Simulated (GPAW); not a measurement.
## Magnetic state of MnGe from several starts

Aim: find out whether MnGe carries moments, and which collinear order costs least.

Calculated with GPAW 26.7.0; PBE; plane waves with GPAW's PAW setups, scalar-relativistic.

**What experiment says.**

“Magnetic ground state and spin fluctuations in MnGe chiral magnet as studied by Muon Spin Rotation” (2016, arxiv:1602.01756) quotes from earlier work for MnGe, B20 cubic (same polycrystalline sample, earlier work, 10 K): moment (ordered moment per Mn in the helical state) 1.83 μB [Ordered moment of the long-period helix at 10 K, from earlier neutron data; the …].

This is a report of a sequence of runs, with most program output left out.

## 1. Set-up

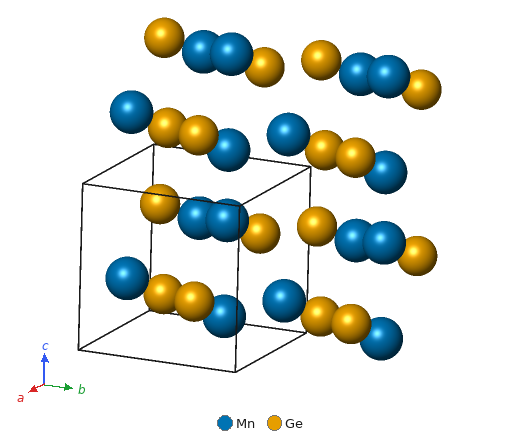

The starting structure, seen from a free direction (manganese blue, germanium orange). 1×2×2 cells are drawn.

The cell comes from a database of computed structures and need not be the stable phase.

## 2. Run 1 (ferro ++++)

Parallel moments need no larger cell; this start tests for a ferromagnetic state only.

File order1.py:

```python
import json
import numpy as np
from ase import Atoms
from ase.parallel import paropen, parprint
from gpaw import GPAW

atoms = Atoms(['Mn', 'Mn', 'Mn', 'Mn', 'Ge', 'Ge', 'Ge', 'Ge'],
    cell=[[4.72500306, 0.0, 0.0],
         [0.0, 4.72500306, 0.0],
         [0.0, 0.0, 4.72500306]],
    scaled_positions=[[0.63711182, 0.13711182, 0.36288818],
         [0.13711182, 0.36288818, 0.63711182],
         [0.36288818, 0.63711182, 0.13711182],
         [0.86288818, 0.86288818, 0.86288818],
         [0.34236337, 0.84236337, 0.65763663],
         [0.84236337, 0.65763663, 0.34236337],
         [0.65763663, 0.34236337, 0.84236337],
         [0.15763663, 0.15763663, 0.15763663]],
    pbc=True,
    magmoms=[3.5, 3.5, 3.5, 3.5, 0.0, 0.0, 0.0, 0.0])
atoms.calc = GPAW(mode={'name': 'pw', 'ecut': 550},
    xc='PBE',
    kpts={'size': (8, 8, 8), 'gamma': True},
    occupations={'name': 'fermi-dirac', 'width': 0.05},
    convergence={'density': 1e-05, 'energy': 1e-05},
    maxiter=200,
    symmetry={'tolerance': 1e-4},
    txt='order1.txt')
e = atoms.get_potential_energy(force_consistent=True)
res = {'free_energy': e, 'energy_sigma0': atoms.get_potential_energy(), 'fermi_energy': atoms.calc.get_fermi_level()}
res['moments'] = atoms.get_magnetic_moments().tolist()
res['total'] = atoms.get_magnetic_moment()
parprint('site moments (muB):', np.round(res['moments'], 3))
parprint(f"total moment: {res['total']:.3f} muB")
parprint(f'free energy: {e:.6f} eV')
atoms.calc.write('order1.gpw')
with paropen('results.json', 'w') as f:
    json.dump(res, f)
```

Command:

```bash
$ OMP_NUM_THREADS=1 mpirun -n 4 gpaw python order1.py > order1.log
```

Elapsed: 3 min, on 4 MPI ranks of Intel Xeon Platinum 8375C at 2.90GHz (Ice Lake), shared host; peak memory 1.4 GiB; 12 min of CPU time.

Spin moment in the augmentation sphere by atom:

```csv
atom,spin moment in the augmentation sphere (μB)
Mn1,2.05
Mn2,2.05
Mn3,2.05
Mn4,2.05
Ge5,-0.08
Ge6,-0.08
Ge7,-0.08
Ge8,-0.08
```

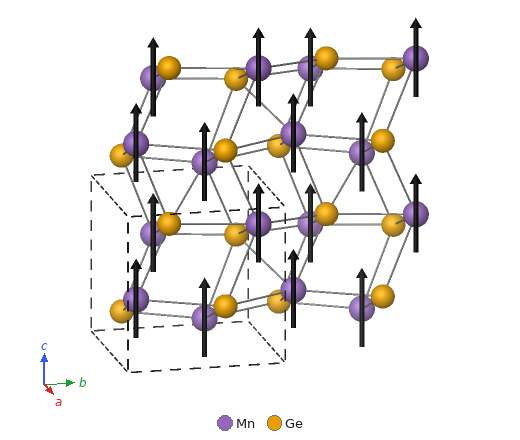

Spin moment in the augmentation sphere as arrows, the longest 2.05 μB. Up and down stand for the sign. Arrows give size and sign along the axis of quantisation, drawn up and down the page. 1×2×2 cells are drawn.

Numbers from this step:

| Quantity | Value |
| --- | --- |
| magnetization | 7.742 μB |
| final state | ferromagnetic |

After 15 cycles the largest moment stands at 2.05 μB.

## 3. Start 2: antiferro ++--

Reversing part of the moments tests the sign of the couplings between them.

order2.py is the script of step 2 with these lines changed:

```diff
@@ -19,3 +19,3 @@
     pbc=True,
-    magmoms=[3.5, 3.5, 3.5, 3.5, 0.0, 0.0, 0.0, 0.0])
+    magmoms=[3.5, 3.5, -3.5, -3.5, 0.0, 0.0, 0.0, 0.0])
 atoms.calc = GPAW(mode={'name': 'pw', 'ecut': 550},
@@ -27,3 +27,3 @@
     symmetry={'tolerance': 1e-4},
-    txt='order1.txt')
+    txt='order2.txt')
 e = atoms.get_potential_energy(force_consistent=True)
@@ -35,3 +35,3 @@
 parprint(f'free energy: {e:.6f} eV')
-atoms.calc.write('order1.gpw')
+atoms.calc.write('order2.gpw')
 with paropen('results.json', 'w') as f:
```

Command:

```bash
$ OMP_NUM_THREADS=1 mpirun -n 4 gpaw python order2.py > order2.log
```

Elapsed: 11 min, on 4 MPI ranks; peak memory 2.4 GiB.

Spin moment in the augmentation sphere by atom:

```csv
atom,spin moment in the augmentation sphere (μB)
Mn1,1.64
Mn2,1.65
Mn3,-1.64
Mn4,-1.65
Ge5,0.00
Ge6,0.00
Ge7,0.00
Ge8,0.00
```

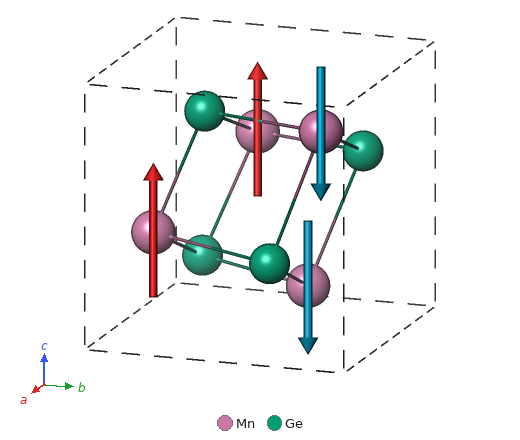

Spin moment in the augmentation sphere as arrows, the longest 1.65 μB. Up and down stand for the sign. Arrows give size and sign along the axis of quantisation, drawn up and down the page. The two directions have two colours.

This step gave:

| Item | Value |
| --- | --- |
| magnetization | 0 μB |
| final state | antiferromagnetic |

It lies 92.2 meV a seeded atom over the first start, and its largest moment is 1.65 μB against 2.05 μB.

## 4. Order 3, typed as ferri +++-

An opposed order shows whether the pairs that it reverses prefer unlike signs.

order3.py is the script of step 3 with these lines changed:

```diff
@@ -19,3 +19,3 @@
     pbc=True,
-    magmoms=[3.5, 3.5, -3.5, -3.5, 0.0, 0.0, 0.0, 0.0])
+    magmoms=[3.5, 3.5, 3.5, -3.5, 0.0, 0.0, 0.0, 0.0])
 atoms.calc = GPAW(mode={'name': 'pw', 'ecut': 550},
@@ -27,3 +27,3 @@
     symmetry={'tolerance': 1e-4},
-    txt='order2.txt')
+    txt='order3.txt')
 e = atoms.get_potential_energy(force_consistent=True)
@@ -35,3 +35,3 @@
 parprint(f'free energy: {e:.6f} eV')
-atoms.calc.write('order2.gpw')
+atoms.calc.write('order3.gpw')
 with paropen('results.json', 'w') as f:
```

Command:

```bash
$ OMP_NUM_THREADS=1 mpirun -n 4 gpaw python order3.py > order3.log
```

Elapsed: 5.7 min, on 4 MPI ranks; peak memory 1.4 GiB.

Spin moment in the augmentation sphere by atom:

```csv
atom,spin moment in the augmentation sphere (μB)
Mn1,2.05
Mn2,2.05
Mn3,2.05
Mn4,2.05
Ge5,-0.08
Ge6,-0.08
Ge7,-0.08
Ge8,-0.08
```

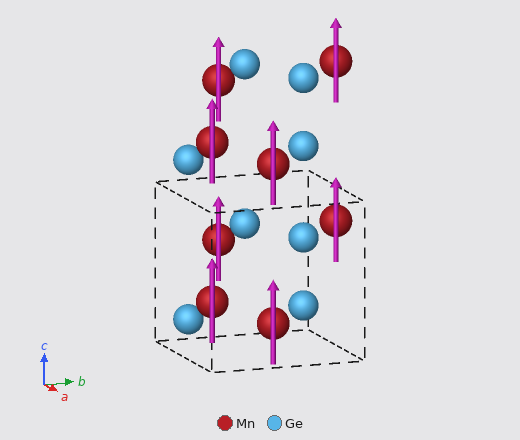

Spin moment in the augmentation sphere as arrows, the longest 2.05 μB. Up and down stand for the sign. Arrows give size and sign along the axis of quantisation, drawn up and down the page. 1×1×2 cells are drawn.

Read from the output:

```
magnetization : 7.742 μB
final state   : ferromagnetic
```

On 1 Mn atom the moment turned against its typed sign.

It lies level with the first start, and its largest moment is 2.05 μB against 2.05 μB.

## 5. Order 4, typed as no spin polarisation

A run without seeds gives the energy of the state without moments.

nospin.py is the script of step 4 with these lines changed:

```diff
@@ -18,4 +18,3 @@
          [0.15763663, 0.15763663, 0.15763663]],
-    pbc=True,
-    magmoms=[3.5, 3.5, 3.5, -3.5, 0.0, 0.0, 0.0, 0.0])
+    pbc=True)
 atoms.calc = GPAW(mode={'name': 'pw', 'ecut': 550},
@@ -27,11 +26,7 @@
     symmetry={'tolerance': 1e-4},
-    txt='order3.txt')
+    txt='nospin.txt')
 e = atoms.get_potential_energy(force_consistent=True)
 res = {'free_energy': e, 'energy_sigma0': atoms.get_potential_energy(), 'fermi_energy': atoms.calc.get_fermi_level()}
-res['moments'] = atoms.get_magnetic_moments().tolist()
-res['total'] = atoms.get_magnetic_moment()
-parprint('site moments (muB):', np.round(res['moments'], 3))
-parprint(f"total moment: {res['total']:.3f} muB")
 parprint(f'free energy: {e:.6f} eV')
-atoms.calc.write('order3.gpw')
+atoms.calc.write('nospin.gpw')
 with paropen('results.json', 'w') as f:
```

Command:

```bash
$ OMP_NUM_THREADS=1 mpirun -n 4 gpaw python nospin.py > nospin.log
```

The job ended after 70 s (4 MPI ranks; peak memory 1.1 GiB).

This step gave:

* final state: non-magnetic (no spin polarisation)

It lies 156 meV a seeded atom over the first start.

## 6. Ranking

These are free energies at a smearing of 0.05 eV, so its entropy term is in the differences. They are divided by the number of seeded atoms, so that cells of unlike size compare.

Orders:

```csv
start,final state,typed order kept,energy over the lowest (meV a seeded atom),largest site moment (μB),net moment (μB a primitive cell),mesh matched,CPU time (s)
ferro ++++,ferromagnetic,yes,0,2.046,7.742,yes,729.2
antiferro ++--,antiferromagnetic,yes,92.18,1.648,0.002161,yes,2583
ferri +++-,ferromagnetic,no,0,2.046,7.742,yes,1372
no spin polarisation,non-magnetic,-,156.2,0,0,yes,277.5
```

## 7. Summary of results

```
lowest state found                 : ferromagnetic (typed ferro ++++)
largest site moment                : 2.05 μB
next state                         : antiferromagnetic, 92.2 meV a seeded atom higher
energy gained by spin polarisation : 156 meV a seeded atom
```

In words: The lowest state found is ferromagnetic, reached from the start ferro ++++, with moments up to 2.05 μB. The next state costs 92 meV a seeded atom. 1 start left the typed pattern (a sign turned or a seeded moment died), so such an energy belongs to the state reached, not the one typed. Only 4 starts are shown; other collinear patterns, canted and longer-period orders are not. Computed site moments are spin alone, inside the augmentation sphere; measured ones also hold the orbital part and what lies outside the sphere, and fluctuations can lower them.

Comparison with the measured values:

| quantity | measured | PBE |
| --- | --- | --- |
| moment (Mn) (μB) | 1.83 | 2.05 (+11.8 %) |

Measured values from arxiv:1602.01756 (2016).

How well it matches: The moment is off by +11.8 %. No cell relaxation is part of this session.

[Logs and program files are shortened in this print: banners, set-up blocks, solver, clock and traceback lines can be left out without a mark of their own.]

[Logs are printed without paths, hosts, clocks, repeated set-up lines and the standing remarks that a program may print on its own settings, such as how far it seeks lower states.]

[Hosts, paths, dates, database ids (printed as entryN), source tags and the programs' standing remarks are cut or masked in the printed files.]

[Where a cell is said to come from a database of computed structures, the database is the Materials Project.]
